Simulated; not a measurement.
# C3H3FO3: one molecule under many settings, part 2 of 2

Gaussian basis; the settings change from run to run.

## Step 7: B2PLYP/def2-mTZVP

Options: charge -1, multiplicity 2, a point charge of 2.00 e beside it, relativity set to none, high accuracy.

File in.yaml:

```yaml
crystal:
  periodic: [false, false, false]
  atoms:
    - {symbol: O, position_ang: [-2.462317, -0.693406, -0.802897]}
    - {symbol: C, position_ang: [-1.367837, -0.418628, -0.457915]}
    - {symbol: O, position_ang: [-0.595543, -1.149574, 0.364248]}
    - {symbol: C, position_ang: [0.691166, -0.562410, 0.460770]}
    - {symbol: C, position_ang: [0.492982, 0.818513, -0.141075]}
    - {symbol: F, position_ang: [0.327772, 1.752657, 0.841568]}
    - {symbol: O, position_ang: [-0.688625, 0.696694, -0.859311]}
    - {symbol: H, position_ang: [0.990749, -0.505335, 1.506189]}
    - {symbol: H, position_ang: [1.408001, -1.158835, -0.107865]}
    - {symbol: H, position_ang: [1.286753, 1.169025, -0.800712]}
basis:
  gaussian: {orbitals: def2-mTZVP, point_charges: [{charge: 2.00, position_ang: [5.097, 0.134, -0.085]}]}
total_charge: -1
magnetization: {spin_polarized: true, initial_magnetization: 1}
hamiltonian: {xc: {name: B2PLYP}, pseudopotentials: {relativity: none}}
accuracy: high
```

Launch:

```sh
$ dft run in.yaml --threads 4 --pin off --events-out ev --progress --plain --max-ram 10444MiB
```

Log, shortened:

```text
Functional definition: B2PLYP
  name "B2PLYP"
  cite "Grimme, J. Chem. Phys. 124, 034108 (2006) doi:10.1063/1.2148954"
  cite "Becke, Phys. Rev. A 38, 3098 (1988) doi:10.1103/PhysRevA.38.3098"
  cite "Lee, Yang & Parr, Phys. Rev. B 37, 785 (1988) doi:10.1103/PhysRevB.37.785"
[...]
3158 factors; integrals over basis functions are off by at most 3.9e-9 eV
[...]
mean field -12006.21999257 eV, -441.2204466186 hartree, gradient 9.1e-8 eV, S^2 0.750873; 0 other end points of the search recorded, 0 dependent functions left out
7 core orbitals not correlated: weight in the atoms' cores, before any rotation towards them, 1.000 or more for the frozen orbitals, at most 0.000 for the correlated occupied ones
reference -12006.22001865 eV, -441.2204475770 hartree; 21, 20 occupied and 129, 130 virtual orbitals, 3158 factors
second order -39.43064628 eV of doubles, -0.00000000 eV of singles
Total energy: -12016.86629314 eV, -441.6116909484 hartree
```

Run time: 16 s. Hardware: 4 threads of Arm Neoverse V1, shared host; peak memory 1 GiB.

⟨S²⟩ 0.751.

## Step 8: B97M-V/pcseg-2

This run has multiplicity 3, atoms shaken by 0.08 Å.

File in.yaml:

```yaml
crystal:
  periodic: [false, false, false]
  atoms:
    - {symbol: O, position_ang: [-2.494679, -0.524895, -1.065359]}
    - {symbol: C, position_ang: [-1.315461, -0.466602, -0.362383]}
    - {symbol: O, position_ang: [-0.563153, -1.215587, 0.473394]}
    - {symbol: C, position_ang: [0.787531, -0.482320, 0.503629]}
    - {symbol: C, position_ang: [0.547620, 0.764729, -0.090890]}
    - {symbol: F, position_ang: [0.216774, 1.763692, 0.741724]}
    - {symbol: O, position_ang: [-0.753406, 0.604483, -0.740454]}
    - {symbol: H, position_ang: [1.048022, -0.569452, 1.544229]}
    - {symbol: H, position_ang: [1.435107, -1.222394, -0.162942]}
    - {symbol: H, position_ang: [1.389889, 1.078900, -0.945288]}
basis:
  gaussian: {orbitals: pcseg-2}
magnetization: {spin_polarized: true, initial_magnetization: 2}
hamiltonian: {xc: {name: B97M-V}}
```

Same command.

Log, shortened:

```text
Functional definition: B97M-V
  name "B97M-V"
  cite "Mardirossian & Head-Gordon, J. Chem. Phys. 142, 074111 (2015) doi:10.1063/1.4907719"
  cite "Becke, J. Chem. Phys. 107, 8554 (1997) doi:10.1063/1.475007"
  cite "Vydrov & Van Voorhis, J. Chem. Phys. 133, 244103 (2010) doi:10.1063/1.3521275"
  # Of w^i u^j: cxij and so on, Table III.
[...]
  gx(w, u) = cx00 + cx01*u + cx02*u^2 + (cx10 + cx11*u)*w
  gss(w, u) = css00 + css02*u^2 + css10*w + (css32*w^3 + css42*w^4)*u^2
  gos(w, u) = cos00 + cos01*u + cos03*u^3 + cos10*w + cos32*w^3*u^2
[...]
      + integral(e_c_pw_mod_opposite_spin*gos(b97_w_opposite, b97_u_opposite)) + vv10(b, c)
1253 factors; their error is unknown
[...]
mean field -12012.33971659 eV, -441.4453423284 hartree, gradient 7.6e-6 eV, S^2 2.008524; 7 other end points of the search recorded, 0 dependent functions left out
reference -12012.33978134 eV, -441.4453447078 hartree; 28, 26 occupied and 224, 226 virtual orbitals, 1253 factors
Total energy: -12012.33978134 eV, -441.4453447078 hartree
```

Wall time 52 s (4 threads of Arm Neoverse V1, shared host); peak memory 1.1 GiB.

⟨S²⟩ 2.009.

## Step 9: wB97X-V/cc-pVDZ

Set apart from the defaults: unrestricted orbitals.

File in.yaml:

```yaml
crystal:
  periodic: [false, false, false]
  atoms:
    - {symbol: O, position_ang: [-2.462317, -0.693406, -0.802897]}
    - {symbol: C, position_ang: [-1.367837, -0.418628, -0.457915]}
    - {symbol: O, position_ang: [-0.595543, -1.149574, 0.364248]}
    - {symbol: C, position_ang: [0.691166, -0.562410, 0.460770]}
    - {symbol: C, position_ang: [0.492982, 0.818513, -0.141075]}
    - {symbol: F, position_ang: [0.327772, 1.752657, 0.841568]}
    - {symbol: O, position_ang: [-0.688625, 0.696694, -0.859311]}
    - {symbol: H, position_ang: [0.990749, -0.505335, 1.506189]}
    - {symbol: H, position_ang: [1.408001, -1.158835, -0.107865]}
    - {symbol: H, position_ang: [1.286753, 1.169025, -0.800712]}
basis:
  gaussian: {orbitals: cc-pVDZ}
magnetization: {spin_polarized: true, initial_magnetization: 0}
hamiltonian: {xc: {name: wB97X-V}}
output: {forces: true}
```

The command is unchanged.

Log, shortened:

```text
Functional definition: wB97X-V
  name "wB97X-V"
  cite "Mardirossian & Head-Gordon, Phys. Chem. Chem. Phys. 16, 9904 (2014) doi:10.1039/C3CP54374A"
  cite "Becke, J. Chem. Phys. 107, 8554 (1997) doi:10.1063/1.475007"
  cite "Vydrov & Van Voorhis, J. Chem. Phys. 133, 244103 (2010) doi:10.1063/1.3521275"
[...]
      + integral(e_c_pw_opposite_spin*poly(b97_u_opposite, cos0, cos1)) + vv10(b, c)
1033 factors; integrals over basis functions are off by at most 1.2e-3 eV
274 factors; integrals over basis functions are off by at most 3.1e-6 eV
[...]
mean field -12014.95875562 eV, -441.5415902376 hartree, gradient 3.5e-5 eV, S^2 0.000000; 0 other end points of the search recorded, 0 dependent functions left out
[...]
reference -12014.95875443 eV, -441.5415901936 hartree; 27, 27 occupied and 86, 86 virtual orbitals, 1033 factors
Total energy: -12014.95875443 eV, -441.5415901936 hartree
Atom 0 at    -2.462317    -0.693406    -0.802897 Å, force    -0.737723    -0.190861    -0.228139 eV/Å
Atom 1 at    -1.367837    -0.418628    -0.457915 Å, force     0.330173     0.146656     0.088168 eV/Å
Atom 2 at    -0.595543    -1.149574     0.364248 Å, force    -0.005443    -0.401124     0.290775 eV/Å
Atom 3 at     0.691166    -0.562410     0.460770 Å, force    -0.036365     0.047300    -0.068578 eV/Å
Atom 4 at     0.492982     0.818513    -0.141075 Å, force     0.048745    -0.047820     0.060397 eV/Å
Atom 5 at     0.327772     1.752657     0.841568 Å, force    -0.057409     0.191403     0.267173 eV/Å
Atom 6 at    -0.688625     0.696694    -0.859311 Å, force    -0.077057     0.308154    -0.332588 eV/Å
Atom 7 at     0.990749    -0.505335     1.506189 Å, force     0.086697     0.050268     0.310607 eV/Å
Atom 8 at     1.408001    -1.158835    -0.107865 Å, force     0.216769    -0.185817    -0.169158 eV/Å
Atom 9 at     1.286753     1.169025    -0.800712 Å, force     0.231614     0.081842    -0.218659 eV/Å
Dipole moment:     0.947592    -0.027681     0.093404 e Å
```

Wall time 8.5 s (4 threads of Arm Neoverse V1, shared host).

Largest force 0.795 eV/Å, dipole 4.58 D, ⟨S²⟩ 0.000.

## Step 10: CAM-B3LYP/cc-pVTZ

This run has atoms shaken by 0.15 Å, D4 dispersion, the search for lower states set to off.

File in.yaml:

```yaml
crystal:
  periodic: [false, false, false]
  atoms:
    - {symbol: O, position_ang: [-2.388749, -0.496882, -0.834132]}
    - {symbol: C, position_ang: [-1.549837, -0.571872, -0.496028]}
    - {symbol: O, position_ang: [-0.509304, -1.077704, 0.191889]}
    - {symbol: C, position_ang: [0.756384, -0.447833, 0.625486]}
    - {symbol: C, position_ang: [0.295359, 0.692163, -0.078253]}
    - {symbol: F, position_ang: [0.239079, 1.509598, 0.917159]}
    - {symbol: O, position_ang: [-0.506565, 0.925957, -0.966917]}
    - {symbol: H, position_ang: [0.935909, -0.617181, 1.652159]}
    - {symbol: H, position_ang: [1.237584, -1.300097, -0.025666]}
    - {symbol: H, position_ang: [1.374062, 1.179670, -0.671804]}
basis:
  gaussian: {orbitals: cc-pVTZ}
hamiltonian: {xc: {name: CAM-B3LYP}, dispersion: d4}
scf: {lower_state_search: off}
output: {forces: true}
```

Same command.

Log, shortened:

```text
Functional definition: CAM-B3LYP
  name "CAM-B3LYP"
  cite "Yanai, Tew & Handy, Chem. Phys. Lett. 393, 51 (2004) doi:10.1016/j.cplett.2004.06.011"
  cite "Iikura, Tsuneda, Yanai & Hirao, J. Chem. Phys. 115, 3540 (2001) doi:10.1063/1.1383587"
  cite "Becke, Phys. Rev. A 38, 3098 (1988) doi:10.1103/PhysRevA.38.3098"
  cite "Lee, Yang & Parr, Phys. Rev. B 37, 785 (1988) doi:10.1103/PhysRevB.37.785"
  cite "Vosko, Wilk & Nusair, Can. J. Phys. 58, 1200 (1980) doi:10.1139/p80-159"
[...]
  # Exact exchange under (alpha + beta erf(omega r))/r, Becke's under what is left of 1/r.
[...]
1319 factors; their error is unknown
288 factors; integrals over basis functions are off by at most 8.5e-6 eV
[...]
mean field -12005.96318444 eV, -441.2110090939 hartree, gradient 2.5e-6 eV, S^2 0.000000; 0 other end points of the search recorded, 0 dependent functions left out
[...]
Atom 1 at    -1.549837    -0.571872    -0.496028 Å, force    62.207381    -1.716246    24.237139 eV/Å
Atom 2 at    -0.509304    -1.077704     0.191889 Å, force    -7.335388    -5.290053     0.625617 eV/Å
Atom 3 at     0.756384    -0.447833     0.625486 Å, force    -1.188853    -7.154068    -5.550677 eV/Å
Atom 4 at     0.295359     0.692163    -0.078253 Å, force    12.608573     7.440820    -2.929599 eV/Å
Atom 5 at     0.239079     1.509598     0.917159 Å, force    -1.816389     4.762570     5.153929 eV/Å
Atom 6 at    -0.506565     0.925957    -0.966917 Å, force    -5.746961    -2.889985    -2.561490 eV/Å
Atom 7 at     0.935909    -0.617181     1.652159 Å, force    -0.236514     0.794198     1.032261 eV/Å
Atom 8 at     1.237584    -1.300097    -0.025666 Å, force     1.205704     2.505108     1.546670 eV/Å
Atom 9 at     1.374062     1.179670    -0.671804 Å, force    -1.025408    -1.286554     1.369504 eV/Å
Dipole moment:    -0.129510    -0.850250     0.297714 e Å
Checks for a lower state left out: stability, starts, cluster_reference, orbital_swaps, neighbouring_geometries, increment
```

Run time: 4.3 s. Hardware: 4 threads of Arm Neoverse V1, shared host; peak memory 0.8 GiB.

Largest force 66.784 eV/Å, dipole 4.37 D.

## Step 11: The runs in one table

```tsv
level	charge	multiplicity	geometry	functions	energy (eV)	time
r2SCANh/def2-mTZVP	0	1	relaxed	157	-12015.935	4.1 s
PBEsol/def2-SVP	0	1	relaxed	113	-11955.423	0.9 s
PBE0-DH/ANO-RCC-VTZP	0	1	shaken	252	-12013.071	35 s
BHLYP/cc-pVTZ-DK	0	1	relaxed	252	-12024.624	4.1 s
CAM-B3LYP/def2-mTZVP	1	2	relaxed	157	-12006.698	14 s
B2PLYP/def2-mTZVP	-1	2	relaxed, point charge	157	-12016.866	16 s
B97M-V/pcseg-2	0	3	shaken	252	-12012.340	52 s
wB97X-V/cc-pVDZ	0	1	relaxed	113	-12014.959	8.5 s
CAM-B3LYP/cc-pVTZ	0	1	shaken	252	-12006.135	4.3 s
```

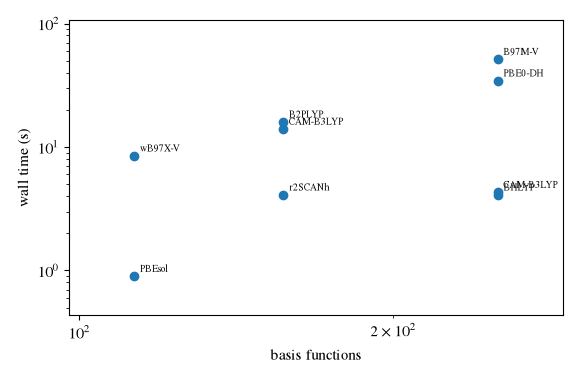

Wall time against the number of basis functions (shared host).

## Step 12: Results

The summary covers parts 1 to 2.

| quantity | value |
| --- | --- |
| runs | 9 |
| quickest | PBEsol/def2-SVP, 0.9 s |
| slowest | B97M-V/pcseg-2, 52 s |
| spread of total energies, same state and geometry | 69.2 eV |
| dipole, same state and geometry | 4.51 to 4.91 D |

In words: Run time spans a factor of 57, from PBEsol/def2-SVP to B97M-V/pcseg-2. The jobs differ in tasks and options as well as level. Total energies at one charge and spin differ by 69 eV between levels, so only differences within one level mean anything. At the PBE0-D4/def2-TZVP geometry and in the same state, runs without warnings or point charges leave forces up to 1.33 eV/Å (PBEsol/def2-SVP), against 66.8 eV/Å where the atoms were moved. At that geometry and state the dipole changes by 9 % between the lowest and highest value.
